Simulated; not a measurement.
# SiO2 (P3_121): the host for defect calculations, part 3 of 3

Aim: the runs on the perfect crystal SiO2 (P3_121) that a defect calculation needs first.

Plane-wave PAW DFT, r2SCAN; single point of the host's primitive cell on a dense mesh; PAW set soft_1 (the session's first sound run).

So far: The structure; Primitive cell on a dense mesh; Self-consistent run; Defect free supercell relaxed from its symmetric sites.

## 5. Defect free supercell relaxed from displaced atoms

This step: plane-wave PAW DFT, r2SCAN; relaxation of the defect-free supercell from random displacements, a test of the host's stability; PAW set soft_1.

Input file pristine.rattled/input.yaml:

```yaml
crystal:
  lattice:
    - [7.3816531007, 4.2617994048, 0.0]
    - [-7.3816531007, 4.2617994048, 0.0]
    - [0.0, 0.0, 10.8330695259]
  atoms:
    - { symbol: Si, position: [0.0206858109, 0.5103429054, 0.0] }
    - { symbol: Si, position: [0.3540191442, 0.1770095721, 0.0] }
    - { symbol: Si, position: [0.6873524775, 0.8436762388, 0.0] }
    - { symbol: Si, position: [0.1563237612, 0.3126475225, 0.3333333334] }
    - { symbol: Si, position: [0.4896570946, 0.9793141891, 0.3333333334] }
    - { symbol: Si, position: [0.8229904279, 0.6459808558, 0.3333333334] }
    - { symbol: Si, position: [0.1563237612, 0.8436762388, 0.1666666666] }
    - { symbol: Si, position: [0.4896570946, 0.5103429054, 0.1666666666] }
    - { symbol: Si, position: [0.8229904279, 0.1770095721, 0.1666666666] }
    - { symbol: O, position: [0.2274170159, 0.1857959811, 0.3922921182] }
    - { symbol: O, position: [0.5607503493, 0.8524626477, 0.3922921182] }
    - { symbol: O, position: [0.8940836826, 0.5191293144, 0.3922921182] }
    - { symbol: O, position: [0.1475373523, 0.7082877015, 0.0589587848] }
    - { symbol: O, position: [0.4808706856, 0.3749543682, 0.0589587848] }
    - { symbol: O, position: [0.8142040189, 0.0416210349, 0.0589587848] }
    - { symbol: O, position: [0.2917122985, 0.4392496507, 0.2256254514] }
    - { symbol: O, position: [0.6250456318, 0.1059163174, 0.2256254514] }
    - { symbol: O, position: [0.9583789651, 0.7725829841, 0.2256254514] }
    - { symbol: O, position: [0.2274170159, 0.0416210349, 0.1077078818] }
    - { symbol: O, position: [0.5607503493, 0.7082877015, 0.1077078818] }
    - { symbol: O, position: [0.8940836826, 0.3749543682, 0.1077078818] }
    - { symbol: O, position: [0.2917122985, 0.8524626477, 0.2743745486] }
    - { symbol: O, position: [0.6250456318, 0.5191293144, 0.2743745486] }
    - { symbol: O, position: [0.9583789651, 0.1857959811, 0.2743745486] }
    - { symbol: O, position: [0.1475373523, 0.4392496507, 0.4410412152] }
    - { symbol: O, position: [0.4808706856, 0.1059163174, 0.4410412152] }
    - { symbol: O, position: [0.8142040189, 0.7725829841, 0.4410412152] }
    - { symbol: Si, position: [0.0206858109, 0.5103429054, 0.5] }
    - { symbol: Si, position: [0.3540191442, 0.1770095721, 0.5] }
    - { symbol: Si, position: [0.6873524775, 0.8436762388, 0.5] }
    - { symbol: Si, position: [0.1563237612, 0.3126475225, 0.8333333333] }
    - { symbol: Si, position: [0.4896570946, 0.9793141891, 0.8333333333] }
    - { symbol: Si, position: [0.8229904279, 0.6459808558, 0.8333333333] }
    - { symbol: Si, position: [0.1563237612, 0.8436762388, 0.6666666666] }
    - { symbol: Si, position: [0.4896570946, 0.5103429054, 0.6666666666] }
    - { symbol: Si, position: [0.8229904279, 0.1770095721, 0.6666666666] }
    - { symbol: O, position: [0.2274170159, 0.1857959811, 0.8922921182] }
    - { symbol: O, position: [0.5607503493, 0.8524626477, 0.8922921182] }
    - { symbol: O, position: [0.8940836826, 0.5191293144, 0.8922921182] }
    - { symbol: O, position: [0.1475373523, 0.7082877015, 0.5589587848] }
    - { symbol: O, position: [0.4808706856, 0.3749543682, 0.5589587848] }
    - { symbol: O, position: [0.8142040189, 0.0416210349, 0.5589587848] }
    - { symbol: O, position: [0.2917122985, 0.4392496507, 0.7256254514] }
    - { symbol: O, position: [0.6250456318, 0.1059163174, 0.7256254514] }
    - { symbol: O, position: [0.9583789651, 0.7725829841, 0.7256254514] }
    - { symbol: O, position: [0.2274170159, 0.0416210349, 0.6077078818] }
    - { symbol: O, position: [0.5607503493, 0.7082877015, 0.6077078818] }
    - { symbol: O, position: [0.8940836826, 0.3749543682, 0.6077078818] }
    - { symbol: O, position: [0.2917122985, 0.8524626477, 0.7743745486] }
    - { symbol: O, position: [0.6250456318, 0.5191293144, 0.7743745486] }
    - { symbol: O, position: [0.9583789651, 0.1857959811, 0.7743745486] }
    - { symbol: O, position: [0.1475373523, 0.4392496507, 0.9410412152] }
    - { symbol: O, position: [0.4808706856, 0.1059163174, 0.9410412152] }
    - { symbol: O, position: [0.8142040189, 0.7725829841, 0.9410412152] }
basis:
  ecutwfc: 500
  xc_grid: 2
hamiltonian:
  xc: r2scan
  pseudopotentials: { kind: paw, paw: { folder: soft_1 } }
kpoints:
  mp_grid: { grid: [1, 1, 1], shift: [0.25, 0.25, 0.25] }
scf:
  occupations: { method: fermi_dirac, width: 0.01 }
  max_iter: 80
output:
  forces: true
relax:
  f_tol: 0.01
  max_steps: 120
  random_displacement: { amplitude: 0.08, seed: 855 }
checkpoint:
  write: "../pristine.rattled.run"
  compress: false
  write_wavefunctions: false
  write_every: 100000
```

Launch:

```console
$ dft run input.yaml --threads 4 --pin off --max-ram 7536MiB --backend cpu --events-out ev --progress --plain --runs-dir out
```

Numbers of over 12 decimals in the logs are rounded to 6 here.

The program printed:

```text
[...]
Crystal: 54 atoms, lattice volume = 681.598 Å³
Basis set: ecut = 500 eV, 17319 PW (Γ), exchange–correlation on 128×128×160 points (8 copies of the dense FFT grid, shifted against one another)
Bands: 198, of which v1, the nominal top of the filled ones, is band 144 counted from 1 (143 counted from 0)
Symmetry: 1 space group operations
k-points: 1
[...]
SCF iter   1: F=—  HF=-32058.478035 eV  |F-HF|=—  |Δ(HF+E_count)|=         —  Δρ=1.33e-1  dr2=1.10e2  dr2_τ=1.27e1  ethr=3.10e-3  ⟨swp⟩=6.0  Hψ=883  notcnv=0  defer=26
[...]
SCF iter   9: F=-32035.253557 eV  HF=-32035.253557 eV  |F-HF|=1.82e-8  |Δ(HF+E_count)|=   1.85e-6  Δρ=5.80e-6  dr2=1.96e-7  dr2_τ=2.61e-8  ethr=8.68e-10  ⟨swp⟩=4.0  Hψ=602  notcnv=0
SCF 1 converged in 9 iterations: F = -32035.253557 eV  dr2 = 1.96e-7
[...]
relax step   1: F+E_penalty+E_count = -32035.25355703 eV  Δ(F+E_penalty+E_count) = +0.000e0 eV  max|allowed force component| = 6.799e0 eV/Å  Δτ_max = 0.0000 Å  (9 SCF iters, dr2 threshold 2.50e-6 eV, accepted)
[... the SCF cycles and remarks between the steps are left out from here to the last step ...]
relax step   2: F+E_penalty+E_count = -32039.23305244 eV  Δ(F+E_penalty+E_count) = -3.979e0 eV  max|allowed force component| = 4.164e0 eV/Å  Δτ_max = 0.0492 Å  (6 SCF iters, dr2 threshold 1.00e-4 eV, accepted)
relax step   3: F+E_penalty+E_count = -32041.79249040 eV  Δ(F+E_penalty+E_count) = -2.559e0 eV  max|allowed force component| = 7.975e-2 eV/Å  Δτ_max = 0.0796 Å  (6 SCF iters, dr2 threshold 1.00e-4 eV, accepted)
relax step   4: F+E_penalty+E_count = -32041.79798446 eV  Δ(F+E_penalty+E_count) = -5.494e-3 eV  max|allowed force component| = 3.312e-3 eV/Å  Δτ_max = 0.0203 Å  (8 SCF iters, dr2 threshold 3.97e-7 eV, accepted)
[...]
SCF iter   2: F=-32041.797984 eV  HF=-32041.797984 eV  |F-HF|=2.79e-9  |Δ(HF+E_count)|=   5.94e-9  Δρ=1.26e-6  dr2=8.71e-9  dr2_τ=5.25e-10  ethr=1.19e-11  ⟨swp⟩=3.0  Hψ=449  notcnv=0
SCF 5 converged in 2 iterations: F = -32041.797984 eV  dr2 = 8.71e-9
relax step   5: F+E_penalty+E_count = -32041.79798446 eV  Δ(F+E_penalty+E_count) = -5.908e-9 eV  max|allowed force component| = 3.320e-3 eV/Å  Δτ_max = 0.0000 Å  (2 SCF iters, accepted)
[...]
SCF iter   2: F=-32041.797984 eV  HF=-32041.797984 eV  |F-HF|=3.97e-10  |Δ(HF+E_count)|=   1.23e-9  Δρ=6.63e-7  dr2=2.57e-9  dr2_τ=1.54e-10  ethr=3.03e-12  ⟨swp⟩=3.0  Hψ=401  notcnv=0
SCF 6 converged in 2 iterations: F = -32041.797984 eV  dr2 = 2.57e-9
SCF converged after 2 iterations
Free energy (F): -32041.797984 eV
[...]
Internal energy: -32041.797984 eV  (E = F + TS)
E sigma→0 (E₀):  -32041.797984 eV
Fermi energy:    5.789719 eV
[...]
--- Forces (eV/Å), atoms counted from 1 ---
  atom   1  Si     0.00024739    -0.00024871     0.00182398
  atom   2  Si     0.00081503     0.00048467     0.00234684
  atom   3  Si     0.00005406    -0.00074654     0.00166286
  atom   4  Si    -0.00129916     0.00016519    -0.00332324
  atom   5  Si     0.00114685    -0.00024200    -0.00217868
  atom   6  Si     0.00015872    -0.00068942    -0.00201592
  atom   7  Si     0.00134601    -0.00098429    -0.00023341
  atom   8  Si     0.00071357    -0.00072229    -0.00069636
  atom   9  Si     0.00012231    -0.00093374    -0.00017921
  atom  10  O      0.00088722    -0.00020469     0.00162482
  atom  11  O      0.00075902    -0.00060866     0.00044610
  atom  12  O     -0.00010143    -0.00060960     0.00081547
  atom  13  O     -0.00127454    -0.00113748    -0.00165743
  atom  14  O      0.00109088    -0.00016818    -0.00081106
  atom  15  O     -0.00069352    -0.00039483    -0.00066018
  atom  16  O      0.00061929    -0.00154388     0.00170463
  atom  17  O      0.00091320    -0.00031213     0.00070437
  atom  18  O      0.00093470    -0.00143286     0.00174127
  atom  19  O     -0.00144156    -0.00006286    -0.00257889
  atom  20  O      0.00119823     0.00155172    -0.00237435
  atom  21  O     -0.00027612     0.00101984    -0.00264749
  atom  22  O     -0.00060487     0.00176660     0.00072380
  atom  23  O     -0.00069630     0.00005891     0.00212323
  atom  24  O      0.00020268     0.00010763     0.00180045
  atom  25  O      0.00059172     0.00131549     0.00055537
  atom  26  O      0.00008819    -0.00019045    -0.00000464
  atom  27  O     -0.00048417     0.00050334     0.00086233
  atom  28  Si    -0.00052494     0.00052330     0.00017159
  atom  29  Si    -0.00003705    -0.00028746     0.00141921
  atom  30  Si    -0.00138308    -0.00074340     0.00187574
  atom  31  Si     0.00091772     0.00194323    -0.00302834
  atom  32  Si     0.00123327     0.00038839    -0.00257156
  atom  33  Si    -0.00019988     0.00158876    -0.00122446
  atom  34  Si    -0.00081893     0.00026833     0.00208639
  atom  35  Si     0.00075885     0.00056762     0.00226098
  atom  36  Si    -0.00067820    -0.00018340     0.00102205
  atom  37  O     -0.00005466     0.00016602     0.00076925
  atom  38  O     -0.00056648     0.00200763    -0.00053038
  atom  39  O      0.00008961     0.00046027    -0.00244094
  atom  40  O      0.00067092    -0.00062894    -0.00138044
  atom  41  O     -0.00062653    -0.00004874    -0.00244603
  atom  42  O     -0.00058408    -0.00032156    -0.00272239
  atom  43  O     -0.00137576    -0.00218648     0.00276186
  atom  44  O     -0.00039117    -0.00081519     0.00053093
  atom  45  O     -0.00088665    -0.00218767     0.00066933
  atom  46  O      0.00142558     0.00245917    -0.00164159
  atom  47  O     -0.00039510     0.00227935    -0.00146531
  atom  48  O      0.00068847     0.00146491    -0.00175386
  atom  49  O     -0.00216395     0.00028860     0.00172400
  atom  50  O     -0.00010548    -0.00026914     0.00155736
  atom  51  O     -0.00060539    -0.00070333     0.00056636
  atom  52  O     -0.00010259    -0.00128625     0.00130586
  atom  53  O     -0.00021173    -0.00003472     0.00115465
  atom  54  O      0.00086876    -0.00053954     0.00172832
  max |Σ_I F_I| component: 8.95e-5 eV/Å
--- Relaxed structure (5 steps of the walk, 5 accepted, 0 SCFs on fresh bases) ---
  F+E_penalty+E_count = -32041.79798446 eV   max|allowed force component| = 3.320e-3 eV/Å
  atoms:
    - { symbol: Si, position: [0.020077, 0.509568, 0.000337] }
    - { symbol: Si, position: [0.353336, 0.176212, 0.000269] }
    - { symbol: Si, position: [0.686640, 0.842870, 0.000292] }
    - { symbol: Si, position: [0.155749, 0.311669, 0.333626] }
    - { symbol: Si, position: [0.489112, 0.978396, 0.333652] }
    - { symbol: Si, position: [0.822447, 0.645042, 0.333578] }
    - { symbol: Si, position: [0.155805, 0.842922, 0.166991] }
    - { symbol: Si, position: [0.489052, 0.509574, 0.166948] }
    - { symbol: Si, position: [0.822409, 0.176215, 0.166980] }
    - { symbol: O, position: [0.226950, 0.184794, 0.392418] }
    - { symbol: O, position: [0.560325, 0.851535, 0.392456] }
    - { symbol: O, position: [0.893587, 0.518117, 0.392381] }
    - { symbol: O, position: [0.146991, 0.707590, 0.059204] }
    - { symbol: O, position: [0.480153, 0.374277, 0.059105] }
    - { symbol: O, position: [0.813514, 0.040908, 0.059147] }
    - { symbol: O, position: [0.291149, 0.438524, 0.225994] }
    - { symbol: O, position: [0.624486, 0.105202, 0.225992] }
    - { symbol: O, position: [0.957850, 0.771887, 0.225945] }
    - { symbol: O, position: [0.226959, 0.040938, 0.108114] }
    - { symbol: O, position: [0.560134, 0.707595, 0.108097] }
    - { symbol: O, position: [0.893595, 0.374255, 0.108133] }
    - { symbol: O, position: [0.291146, 0.851530, 0.274696] }
    - { symbol: O, position: [0.624515, 0.518211, 0.274569] }
    - { symbol: O, position: [0.957813, 0.184806, 0.274629] }
    - { symbol: O, position: [0.146835, 0.438044, 0.441473] }
    - { symbol: O, position: [0.480260, 0.104798, 0.441503] }
    - { symbol: O, position: [0.813597, 0.771447, 0.441431] }
    - { symbol: Si, position: [0.019952, 0.509245, 0.500258] }
    - { symbol: Si, position: [0.353321, 0.175929, 0.500292] }
    - { symbol: Si, position: [0.686734, 0.842624, 0.500281] }
    - { symbol: Si, position: [0.155552, 0.311742, 0.833647] }
    - { symbol: Si, position: [0.488849, 0.978351, 0.833619] }
    - { symbol: Si, position: [0.822201, 0.645031, 0.833666] }
    - { symbol: Si, position: [0.155507, 0.842611, 0.666920] }
    - { symbol: Si, position: [0.488876, 0.509302, 0.666943] }
    - { symbol: Si, position: [0.822197, 0.175978, 0.666947] }
    - { symbol: O, position: [0.226559, 0.184788, 0.892586] }
    - { symbol: O, position: [0.559878, 0.851446, 0.892601] }
    - { symbol: O, position: [0.893274, 0.518187, 0.892695] }
    - { symbol: O, position: [0.146767, 0.707206, 0.559228] }
    - { symbol: O, position: [0.480157, 0.373856, 0.559291] }
    - { symbol: O, position: [0.813578, 0.040536, 0.559317] }
    - { symbol: O, position: [0.290916, 0.438243, 0.725880] }
    - { symbol: O, position: [0.624224, 0.104879, 0.725873] }
    - { symbol: O, position: [0.957584, 0.771549, 0.725919] }
    - { symbol: O, position: [0.226465, 0.040527, 0.607921] }
    - { symbol: O, position: [0.559908, 0.707201, 0.607910] }
    - { symbol: O, position: [0.893135, 0.373869, 0.607909] }
    - { symbol: O, position: [0.290909, 0.851449, 0.774654] }
    - { symbol: O, position: [0.624240, 0.518161, 0.774717] }
    - { symbol: O, position: [0.957556, 0.184924, 0.774745] }
    - { symbol: O, position: [0.146934, 0.438486, 0.941338] }
    - { symbol: O, position: [0.480164, 0.105084, 0.941289] }
    - { symbol: O, position: [0.813497, 0.771775, 0.941322] }
```

The job ended after 38 s (4 threads of Arm Neoverse V2, shared host; peak memory 1.3 GiB).

The steps of the relaxation:

```
step  energy less that of the first step (eV)  largest force component (eV/Å)
   1                                   0.0000                          6.7988
   2                                  -3.9795                          4.1636
   3                                  -6.5389                          0.0797
   4                                  -6.5444                          0.0033
   5                                  -6.5444                          0.0033
```

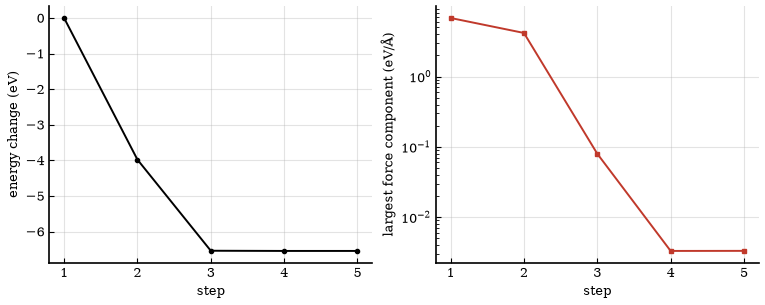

Energy and largest force along the relaxation.

The relaxation ends 121 meV an atom lower than the displaced start, with a largest force component of 0.0033 eV/Å.

## 6. Summary of results

- supercell relaxed in its symmetry less the displaced and relaxed one: 0.000 eV
- energy an atom at one point at (¼, ¼, ¼) less that on the dense mesh: 0.000 eV

In words: Step 5: The energy fell by 6.544 eV from the randomly displaced start; the atoms end within 0.005 Å of the sites as typed, once the mean shift is taken out. The displaced cell ends within 0.01 eV of the symmetric one relaxed in its symmetry, so no lower structure shows in this supercell. All at zero temperature.

[Logs are printed without paths, hosts, clocks, repeated set-up lines and the standing remarks that a program may print on its own settings, such as how far it seeks lower states.]

[Hosts, paths, dates, database ids (printed as entryN), source tags and the programs' standing remarks are cut or masked in the printed files.]

[Runs of the host that timed out are not shown.]

[For some hosts the program warned that the k-mesh of the response run may be too coarse for force constants and the static dielectric constant; such warnings are not always shown.]
